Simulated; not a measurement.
## Charge state 0 of V_O (site 1) in LiLaO2 (P2_1/c)

Aim: the structure, spin and electronic states of V_O (site 1) in LiLaO2 (P2_1/c) with charge 0. The model is a cell of 64 host atoms with 1 O taken out.

Calculated with an electronic-structure code; plane-wave PAW DFT, PBEsol; relaxation and single points of a defect supercell.

**1. Set-up**

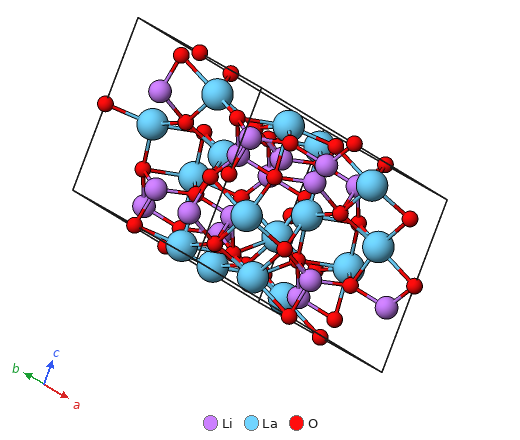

The cell as given, slightly off an axis (lithium purple, lanthanum blue, oxygen red). Bonds to atoms that aren't drawn are left out. Some periodic images of atoms are drawn too.

The cell holds 63 atoms: 16 Li, 16 La and 31 O. Cell: a = 10.981 Å, b = 9.563 Å, c = 10.981 Å, α = 111.2°, β = 111.8°, γ = 111.1°. It derives from LiLaO2 (space group P2_1/c). Nearest the centre at fractional (0.417, 0.315, 0.529): Li1 at 1.91 Å, Li7 at 1.99 Å, La23 at 2.41 Å, La25 at 2.45 Å, La17 at 2.50 Å, Li12 at 2.87 Å, O40 at 3.02 Å, O42 at 3.11 Å.

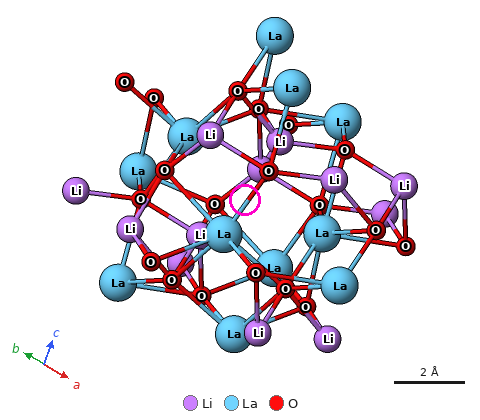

The atoms within 5 Å of the centre. A ring marks the centre wherever it is empty.

Known beforehand: the electronic dielectric constant, (4.50, 4.58, 4.51), and the static one, principal values (19.87, 20.07, 24.42), from a response run on this crystal (DFPT, PBEsol) at that run's own cell.

The cell's shortest repeat is 9.6 Å.

**2. Relaxation, PBEsol**

Each atom starts 0.05 Å or so off its site in a random direction. Forces are taken at one point at (¼, ¼, ¼).

Contents of q0.relax/input.yaml:

```yaml
crystal:
  lattice:
    - [-7.10172383, 6.15869257, 5.67639954]
    - [4.55785073, -6.15869257, 5.72242795]
    - [7.10172383, 6.15869257, -5.67639954]
  atoms:
    - { symbol: Li, position: [0.33570452, 0.3238903, 0.34722589] }
    - { symbol: Li, position: [0.33570452, 0.8238903, 0.84722589] }
    - { symbol: Li, position: [0.83570452, 0.3238903, 0.84722589] }
    - { symbol: Li, position: [0.83570452, 0.8238903, 0.34722589] }
    - { symbol: Li, position: [0.02333559, 0.4261097, 0.26181421] }
    - { symbol: Li, position: [0.02333559, 0.9261097, 0.76181421] }
    - { symbol: Li, position: [0.52333559, 0.4261097, 0.76181421] }
    - { symbol: Li, position: [0.52333559, 0.9261097, 0.26181421] }
    - { symbol: Li, position: [0.16429548, 0.1761097, 0.65277411] }
    - { symbol: Li, position: [0.16429548, 0.6761097, 0.15277411] }
    - { symbol: Li, position: [0.66429548, 0.1761097, 0.15277411] }
    - { symbol: Li, position: [0.66429548, 0.6761097, 0.65277411] }
    - { symbol: Li, position: [0.47666441, 0.0738903, 0.73818579] }
    - { symbol: Li, position: [0.47666441, 0.5738903, 0.23818579] }
    - { symbol: Li, position: [0.97666441, 0.0738903, 0.23818579] }
    - { symbol: Li, position: [0.97666441, 0.5738903, 0.73818579] }
    - { symbol: La, position: [0.31346854, 0.49787746, 0.61403179] }
    - { symbol: La, position: [0.31346854, 0.99787746, 0.11403179] }
    - { symbol: La, position: [0.81346854, 0.49787746, 0.11403179] }
    - { symbol: La, position: [0.81346854, 0.99787746, 0.61403179] }
    - { symbol: La, position: [0.11615433, 0.25212254, 0.06559107] }
    - { symbol: La, position: [0.11615433, 0.75212254, 0.56559107] }
    - { symbol: La, position: [0.61615433, 0.25212254, 0.56559107] }
    - { symbol: La, position: [0.61615433, 0.75212254, 0.06559107] }
    - { symbol: La, position: [0.18653146, 0.00212254, 0.38596821] }
    - { symbol: La, position: [0.18653146, 0.50212254, 0.88596821] }
    - { symbol: La, position: [0.68653146, 0.00212254, 0.88596821] }
    - { symbol: La, position: [0.68653146, 0.50212254, 0.38596821] }
    - { symbol: La, position: [0.38384567, 0.24787746, 0.93440893] }
    - { symbol: La, position: [0.38384567, 0.74787746, 0.43440893] }
    - { symbol: La, position: [0.88384567, 0.24787746, 0.43440893] }
    - { symbol: La, position: [0.88384567, 0.74787746, 0.93440893] }
    - { symbol: O, position: [0.12729314, 0.05250471, 0.16469353] }
    - { symbol: O, position: [0.12729314, 0.55250471, 0.66469353] }
    - { symbol: O, position: [0.62729314, 0.05250471, 0.66469353] }
    - { symbol: O, position: [0.62729314, 0.55250471, 0.16469353] }
    - { symbol: O, position: [0.11218881, 0.19749529, 0.82478842] }
    - { symbol: O, position: [0.11218881, 0.69749529, 0.32478842] }
    - { symbol: O, position: [0.61218881, 0.19749529, 0.32478842] }
    - { symbol: O, position: [0.61218881, 0.69749529, 0.82478842] }
    - { symbol: O, position: [0.37270686, 0.44749529, 0.83530647] }
    - { symbol: O, position: [0.37270686, 0.94749529, 0.33530647] }
    - { symbol: O, position: [0.87270686, 0.44749529, 0.33530647] }
    - { symbol: O, position: [0.87270686, 0.94749529, 0.83530647] }
    - { symbol: O, position: [0.38781119, 0.30250471, 0.17521158] }
    - { symbol: O, position: [0.38781119, 0.80250471, 0.67521158] }
    - { symbol: O, position: [0.88781119, 0.30250471, 0.67521158] }
    - { symbol: O, position: [0.88781119, 0.80250471, 0.17521158] }
    - { symbol: O, position: [0.08328271, 0.18499896, 0.47130777] }
    - { symbol: O, position: [0.08328271, 0.68499896, 0.97130777] }
    - { symbol: O, position: [0.58328271, 0.18499896, 0.97130777] }
    - { symbol: O, position: [0.58328271, 0.68499896, 0.47130777] }
    - { symbol: O, position: [0.28630881, 0.06500104, 0.64828375] }
    - { symbol: O, position: [0.28630881, 0.56500104, 0.14828375] }
    - { symbol: O, position: [0.78630881, 0.06500104, 0.14828375] }
    - { symbol: O, position: [0.78630881, 0.56500104, 0.64828375] }
    - { symbol: O, position: [0.41671729, 0.31500104, 0.52869223] }
    - { symbol: O, position: [0.41671729, 0.81500104, 0.02869223] }
    - { symbol: O, position: [0.91671729, 0.31500104, 0.02869223] }
    - { symbol: O, position: [0.91671729, 0.81500104, 0.52869223] }
    - { symbol: O, position: [0.21369119, 0.43499896, 0.35171625] }
    - { symbol: O, position: [0.21369119, 0.93499896, 0.85171625] }
    - { symbol: O, position: [0.71369119, 0.43499896, 0.85171625] }
    - { symbol: O, position: [0.71369119, 0.93499896, 0.35171625] }
  supercell: [1, 1, 1]
  defects: [{ vacancy: 56 }]
basis:
  ecutwfc: 420
  xc_grid: 2
hamiltonian:
  xc: pbesol
kpoints:
  mp_grid: { grid: [1, 1, 1], shift: [0.25, 0.25, 0.25] }
scf:
  occupations: { method: fixed }
  max_iter: 100
output:
  forces: true
  charged_corrections:
    epsilon: [4.5, 4.58, 4.51]
    static_epsilon: [[20.94, 0.0, 1.74], [0.0, 19.87, 0.0], [1.74, 0.0, 23.55]]
relax:
  f_tol: 0.02
  max_steps: 80
  random_displacement: { amplitude: 0.05, seed: 8485 }
checkpoint:
  write: "../q0.relax.run"
  compress: false
  write_wavefunctions: true
  write_every: 100000
```

Started as:

```bash
$ dft run input.yaml --threads 4 --pin off --max-ram 7536MiB --backend cpu --events-out ev --progress --plain --runs-dir out
```

Numbers of over 12 decimals in the logs are rounded to 6 here.

Output:

```text
[... repeated set-up lines and file paths are left out, and long positions are rounded to six places ...]
Engine: dft, aarch64-unknown-linux-gnu
Pseudopotentials: kind: paw
Pseudopotential: Li, paw, valence charge 3, recommended cutoff 420 eV (normal), Li.paw
Pseudopotential: La, paw, valence charge 11, recommended cutoff 420 eV (normal), La.paw
Pseudopotential: O, paw, valence charge 6, recommended cutoff 420 eV (normal), O.paw
Functional definition: PBEsol
  exchange = pbesol_x
  correlation = pbesol_c
Crystal: 63 atoms, lattice volume = 819.245 Å³
Basis set: ecut = 420 eV, 16015 PW (Γ), exchange–correlation on 150×128×150 points (8 copies of the dense FFT grid, shifted against one another)
Bands: 268, of which v1, the nominal top of the filled ones, is band 205 counted from 1 (204 counted from 0)
Symmetry: 1 space group operations
k-points: 1
Non-local potential: Li, projectors of the file, l = 0: 3, l = 1: 2, l = 2: 1
Non-local potential: La, projectors of the file, l = 0: 3, l = 1: 2, l = 2: 2, l = 3: 3
Non-local potential: O, projectors of the file, l = 0: 2, l = 1: 2, l = 2: 1
PAW form: soft (Blöchl's): semilocal exchange-correlation on the pseudo side does not see the compensation charge
PAW frozen core: La, regenerated for the run's functional, and the local potential with it (the file was generated under x = pbe(κ = 0.804, μ = 0.219515), c = pbe(β = 0.066725))
PAW frozen core: O, regenerated for the run's functional, and the local potential with it (the file was generated under x = pbe(κ = 0.804, μ = 0.219515), c = pbe(β = 0.066725))
PAW one-centre angular grid: Li, 110 points (default); XC on 64 Gauss nodes
PAW one-centre angular grid: La, 590 points (default); XC on 64 Gauss nodes
PAW one-centre angular grid: O, 110 points (default); XC on 64 Gauss nodes
Initial density: superposition of atomic densities (neutral atoms: chi_scale 0, normalization atom), corrected by the library's trained network
Initial wavefunctions: pseudopotential atomic-orbital guess
Functional: x = pbesol(κ = 0.804, μ = 0.123457), c = pbesol(β = 0.046)
SCF iter   1: F=—  HF=-119311.785065 eV  |F-HF|=—  |Δ(HF+E_count)|=         —  Δρ=1.66e-2  dr2=2.72e0  ethr=1.77e-3  ⟨swp⟩=5.0  Hψ=810  notcnv=0  defer=61
preconditioner: auto → Resta (q_TF=auto, 2.431 Å⁻¹)  ε∞=5.0  [insulator: Δε(μ)=1.241 eV  Ē_g=12.056 eV  n_scr=194 (ndim 8)  ℏωp=24.1 eV  f_vac=0.000  ε∞_Penn≈5.0]
SCF iter   2: F=—  HF=-119311.247487 eV  |F-HF|=—  |Δ(HF+E_count)|=   5.38e-1  Δρ=6.34e-3  dr2=3.93e-1  ethr=6.63e-4  ⟨swp⟩=3.0  Hψ=433  notcnv=0  defer=60
SCF iter   3: F=—  HF=-119311.173988 eV  |F-HF|=—  |Δ(HF+E_count)|=   7.35e-2  Δρ=2.26e-3  dr2=1.24e-1  ethr=9.58e-5  ⟨swp⟩=3.0  Hψ=310  notcnv=0  defer=61
SCF iter   4: F=—  HF=-119311.139472 eV  |F-HF|=—  |Δ(HF+E_count)|=   3.45e-2  Δρ=7.00e-4  dr2=9.44e-3  ethr=3.02e-5  ⟨swp⟩=4.0  Hψ=413  notcnv=0  defer=61
SCF iter   5: F=—  HF=-119311.137413 eV  |F-HF|=—  |Δ(HF+E_count)|=   2.06e-3  Δρ=5.22e-4  dr2=2.05e-3  ethr=2.30e-6  ⟨swp⟩=3.0  Hψ=488  notcnv=0  defer=61
SCF iter   6: F=—  HF=-119311.137022 eV  |F-HF|=—  |Δ(HF+E_count)|=   3.91e-4  Δρ=8.83e-5  dr2=8.70e-5  ethr=4.99e-7  ⟨swp⟩=2.0  Hψ=412  notcnv=0  defer=61
SCF iter   7: F=-119311.137031 eV  HF=-119311.137032 eV  |F-HF|=1.03e-6  |Δ(HF+E_count)|=   9.60e-6  Δρ=2.75e-5  dr2=8.88e-6  ethr=2.44e-9  ⟨swp⟩=4.0  Hψ=1091  notcnv=0
SCF 1 converged in 7 iterations: F = -119311.137031 eV  dr2 = 8.88e-6
  greatest PAW one-centre occupation: 1.000 electrons in one spin orbital (limit 2), on the Li atom at site 11 (counted from 0), in its partial waves of l = 0
relax step   1: F+E_penalty+E_count = -119311.13703078 eV  Δ(F+E_penalty+E_count) = +0.000e0 eV  max|allowed force component| = 1.027e0 eV/Å  Δτ_max = 0.0000 Å  (7 SCF iters, dr2 threshold 1.00e-5 eV, accepted)
[... the SCF cycles and remarks between the steps are left out from here to the last step ...]
relax step   2: F+E_penalty+E_count = -119310.81004636 eV  Δ(F+E_penalty+E_count) = +3.270e-1 eV  max|allowed force component| = 1.624e0 eV/Å  Δτ_max = 0.1963 Å  (7 SCF iters, dr2 threshold 6.60e-5 eV, rejected (line search))
relax step   3: F+E_penalty+E_count = -119311.80491401 eV  Δ(F+E_penalty+E_count) = -6.679e-1 eV  max|allowed force component| = 2.847e-1 eV/Å  Δτ_max = 0.0982 Å  (10 SCF iters, accepted)
relax step   4: F+E_penalty+E_count = -119311.92509021 eV  Δ(F+E_penalty+E_count) = -1.202e-1 eV  max|allowed force component| = 1.341e-1 eV/Å  Δτ_max = 0.1000 Å  (7 SCF iters, dr2 threshold 5.07e-6 eV, accepted)
relax step   5: F+E_penalty+E_count = -119311.78358516 eV  Δ(F+E_penalty+E_count) = +1.415e-1 eV  max|allowed force component| = 3.384e-1 eV/Å  Δτ_max = 0.1115 Å  (8 SCF iters, dr2 threshold 1.38e-6 eV, rejected (line search))
relax step   6: F+E_penalty+E_count = -119311.94034796 eV  Δ(F+E_penalty+E_count) = -1.526e-2 eV  max|allowed force component| = 4.335e-2 eV/Å  Δτ_max = 0.0558 Å  (9 SCF iters, accepted)
relax step   7: F+E_penalty+E_count = -119311.94090009 eV  Δ(F+E_penalty+E_count) = -5.521e-4 eV  max|allowed force component| = 3.815e-2 eV/Å  Δτ_max = 0.0692 Å  (8 SCF iters, accepted)
relax step   8: F+E_penalty+E_count = -119311.94174220 eV  Δ(F+E_penalty+E_count) = -8.421e-4 eV  max|allowed force component| = 4.762e-2 eV/Å  Δτ_max = 0.0746 Å  (8 SCF iters, accepted)
relax step   9: F+E_penalty+E_count = -119311.94368127 eV  Δ(F+E_penalty+E_count) = -1.939e-3 eV  max|allowed force component| = 2.250e-2 eV/Å  Δτ_max = 0.0201 Å  (5 SCF iters, dr2 threshold 1.76e-6 eV, accepted)
SCF iter   1: F=—  HF=-119311.943824 eV  |F-HF|=—  |Δ(HF+E_count)|=         —  Δρ=2.66e-4  dr2=4.90e-4  ethr=1.60e-6  ⟨swp⟩=5.0  Hψ=541  notcnv=0  defer=61
SCF iter   2: F=—  HF=-119311.943792 eV  |F-HF|=—  |Δ(HF+E_count)|=   3.17e-5  Δρ=1.42e-4  dr2=1.43e-4  ethr=1.19e-7  ⟨swp⟩=2.0  Hψ=317  notcnv=0  defer=57
SCF iter   3: F=—  HF=-119311.943783 eV  |F-HF|=—  |Δ(HF+E_count)|=   8.75e-6  Δρ=8.44e-5  dr2=5.75e-5  ethr=3.49e-8  ⟨swp⟩=2.0  Hψ=416  notcnv=0  defer=55
SCF iter   4: F=—  HF=-119311.943907 eV  |F-HF|=—  |Δ(HF+E_count)|=   1.24e-4  Δρ=1.54e-5  dr2=2.33e-6  ethr=1.40e-8  ⟨swp⟩=2.0  Hψ=307  notcnv=0  defer=55
SCF iter   5: F=—  HF=-119311.943907 eV  |F-HF|=—  |Δ(HF+E_count)|=   1.31e-7  Δρ=4.62e-6  dr2=1.85e-7  ethr=5.69e-10  ⟨swp⟩=2.0  Hψ=416  notcnv=0  defer=55
SCF iter   6: F=—  HF=-119311.943907 eV  |F-HF|=—  |Δ(HF+E_count)|=   6.03e-8  Δρ=3.79e-6  dr2=1.03e-7  ethr=2.44e-11  ⟨swp⟩=5.0  Hψ=886  notcnv=0
SCF iter   7: F=-119311.943907 eV  HF=-119311.943907 eV  |F-HF|=1.63e-9  |Δ(HF+E_count)|=   1.50e-8  Δρ=9.05e-7  dr2=6.30e-9  ethr=2.44e-11  ⟨swp⟩=4.0  Hψ=692  notcnv=0
SCF 10 converged in 7 iterations: F = -119311.943907 eV  dr2 = 6.30e-9
relax step  10: F+E_penalty+E_count = -119311.94390732 eV  Δ(F+E_penalty+E_count) = -2.260e-4 eV  max|allowed force component| = 7.367e-3 eV/Å  Δτ_max = 0.0100 Å  (7 SCF iters, accepted)
NSCF: frozen V_eff on 1 k-points
the band table was solved once a step of the walk had ended and its energy, with any forces and stress, was formed, with the checks that follow a solve (1390 applications of the Hamiltonian). They found nothing against the state; [...]
SCF converged after 7 iterations
Free energy (F): -119311.943907 eV
Harris-Foulkes:  -119311.943907 eV  (|F-HF|=1.63e-9)
Internal energy: -119311.943907 eV  (E = F + TS)
E sigma→0 (E₀):  -119311.943907 eV
Fermi energy:    11.407344 eV
--- Per-component energies (eV) ---
  E_band       = -1316.575357
  E_kinetic    = 8896.378415
  E_local      = -16222.804775  (includes V_loc(G=0)·N_el)
  E_nonlocal   = 2537.145351
  E_hartree    = 5674.496316
  E_xc         = -4685.811111
  E_vxc        = -5532.372326  (∫ρ·V_xc dr)
  E_paw        = -90303.778630  (= ΣΔE_a)
  E_vpaw       = -2343.987308  (= ΣTr[D̂ρ^β])
  E_aug_tail   = 0.074940  (compensation charges beyond the density's cutoff)
  E_ewald      = -25211.450489
  E_core_change = 3.806076  (= ΣΔE_core)
  E_smearing   = -0.000000  (= −TS)
  E_closure    = -0.000000  (closes the sum)
  Σ components = -119311.943907   (vs F -119311.943907, Δ=0.00e0)
--- Forces (eV/Å), atoms counted from 1 ---
  atom   1  Li     0.00244702    -0.00090957    -0.00041592
  atom   2  Li    -0.00109794     0.00088287     0.00041855
  [... 4 atoms left out ...]
  atom   7  Li     0.00144908    -0.00282969     0.00180837
  [... 4 atoms left out ...]
  atom  12  Li     0.00106778    -0.00198250    -0.00215569
  [... 4 atoms left out ...]
  atom  17  La    -0.00602604    -0.00253710     0.00012396
  [... 5 atoms left out ...]
  atom  23  La    -0.00213451    -0.00142057    -0.00288210
  [... 1 atom left out ...]
  atom  25  La     0.00120605     0.00245803    -0.00061463
  [... 7 atoms left out ...]
  atom  33  O     -0.00239408     0.00003692    -0.00105823
  [... 6 atoms left out ...]
  atom  40  O      0.00043465     0.00653999     0.00094901
  [... 1 atom left out ...]
  atom  42  O     -0.00348641     0.00243402     0.00164984
  [... 6 atoms left out ...]
  atom  49  O      0.00051689     0.00250789    -0.00474183
  [... 14 atoms left out ...]
  max |Σ_I F_I| component: 8.31e-6 eV/Å
--- Band table (eV) ---
  k-point 0: bands = ["-34.1976", "-34.1106", "-34.0706", "-34.0674", [... 260 left out ...] "13.9328", "13.9392", "13.9474", "13.9534"]
--- Relaxed structure (10 steps of the walk, 8 accepted, 0 SCFs on fresh bases) ---
  F+E_penalty+E_count = -119311.94390732 eV   max|allowed force component| = 7.367e-3 eV/Å
  atoms:
    - { symbol: Li, position: [0.338699, 0.331901, 0.343516] }
    - { symbol: Li, position: [0.339699, 0.834010, 0.853151] }
    [... 4 atoms left out ...]
    - { symbol: Li, position: [0.526606, 0.433535, 0.771573] }
    [... 4 atoms left out ...]
    - { symbol: Li, position: [0.655142, 0.664668, 0.646325] }
    [... 4 atoms left out ...]
    - { symbol: La, position: [0.314124, 0.508797, 0.619369] }
    [... 5 atoms left out ...]
    - { symbol: La, position: [0.623670, 0.248641, 0.566340] }
    [... 1 atom left out ...]
    - { symbol: La, position: [0.178832, -0.006393, 0.380990] }
    [... 7 atoms left out ...]
    - { symbol: O, position: [0.123696, 0.051964, 0.162378] }
    [... 6 atoms left out ...]
    - { symbol: O, position: [0.608216, 0.694490, 0.821157] }
    [... 1 atom left out ...]
    - { symbol: O, position: [0.374946, 0.949891, 0.339337] }
    [... 6 atoms left out ...]
    - { symbol: O, position: [0.089508, 0.190364, 0.471274] }
    [... 14 atoms left out ...]
```

Elapsed: 86 s, on 4 threads of Arm Neoverse V2, shared host; peak memory 1.7 GiB.

Relaxation path:

| step | energy less that of the first step (eV) | largest force component (eV/Å) |
| --- | --- | --- |
| 1 | 0.0000 | 1.0272 |
| 2 | 0.3270 | 1.6244 |
| 3 | -0.6679 | 0.2847 |
| 4 | -0.7881 | 0.1341 |
| 5 | -0.6466 | 0.3384 |
| 6 | -0.8033 | 0.0434 |
| 7 | -0.8039 | 0.0382 |
| 8 | -0.8047 | 0.0476 |
| 9 | -0.8066 | 0.0225 |
| 10 | -0.8069 | 0.0074 |

Relaxation steps 2, 5 were tried and not accepted.

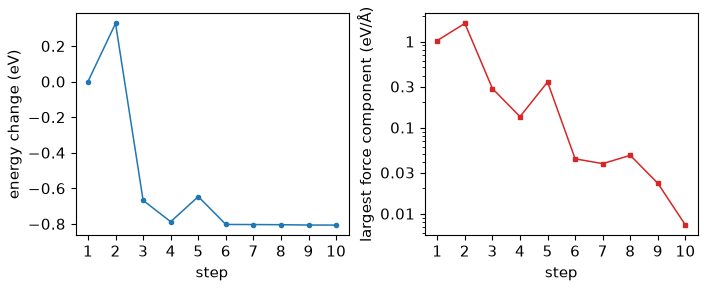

Energy and largest force along the relaxation.

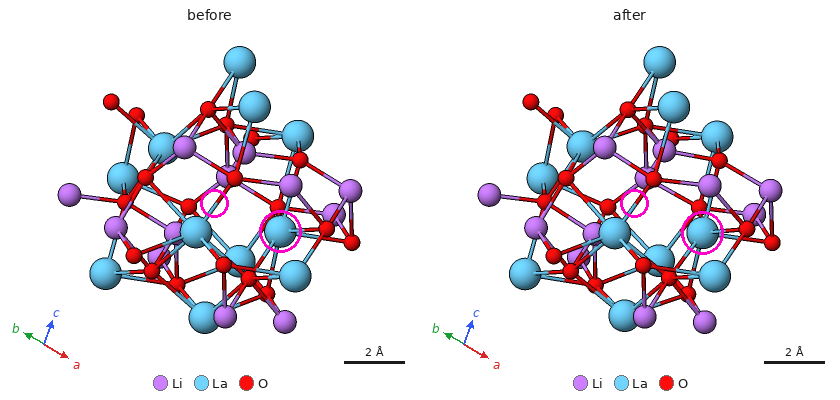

Before and after: the atoms that start within 5 Å of the centre. La23, which moves most, is ringed if it is among them. A ring with no atom in it marks the empty centre.

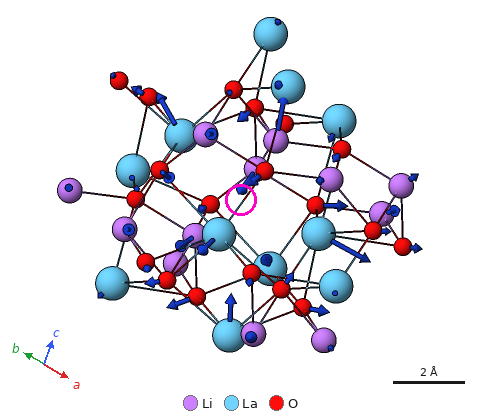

Displacements in the relaxation from the typed sites near the centre, exaggerated, the mean shift taken out; the longest in the cell stands for 0.10 Å. A ring marks the centre wherever it is empty.

The atoms that moved most (Å, from the sites as typed, ahead of the random displacement, the mean shift of all atoms taken out):

| atom | dx | dy | dz | length |
| --- | --- | --- | --- | --- |
| La23 | -0.067 | 0.073 | 0.014 | 0.100 |
| Li1 | -0.015 | -0.053 | 0.079 | 0.097 |
| Li12 | -0.037 | -0.025 | -0.086 | 0.096 |
| La17 | 0.079 | -0.030 | 0.031 | 0.090 |
| Li15 | -0.002 | -0.010 | 0.089 | 0.090 |
| Li7 | 0.076 | 0.035 | 0.001 | 0.084 |
| Li9 | -0.002 | -0.004 | 0.080 | 0.080 |
| La25 | -0.023 | -0.025 | -0.069 | 0.077 |

The largest force component ends at 0.0074 eV/Å, within the tolerance of 0.02 eV/Å. The energy fell by 0.81 eV, counted from the randomly displaced start.

Neighbours of the ideal centre at the end:

| atom | distance (Å) |
| --- | --- |
| Li1 | 1.985 |
| Li7 | 2.072 |
| La23 | 2.504 |
| La25 | 2.523 |
| La17 | 2.587 |
| Li12 | 2.786 |
| O40 | 2.993 |
| O49 | 3.069 |
| O42 | 3.099 |

[end of part 1 of 2]

[Logs are printed without paths, hosts, clocks, repeated set-up lines and the standing remarks that a program may print on its own settings, such as how far it seeks lower states.]

[Hosts, paths, dates, database ids (printed as entryN), source tags and the programs' standing remarks are cut or masked in the printed files.]

[A defect's name tells the site on which it was built; relaxed atoms can leave that site.]

[For some hosts the program warned that the k-mesh of the response run may be too coarse for force constants and the static dielectric constant; such warnings are not shown here.]
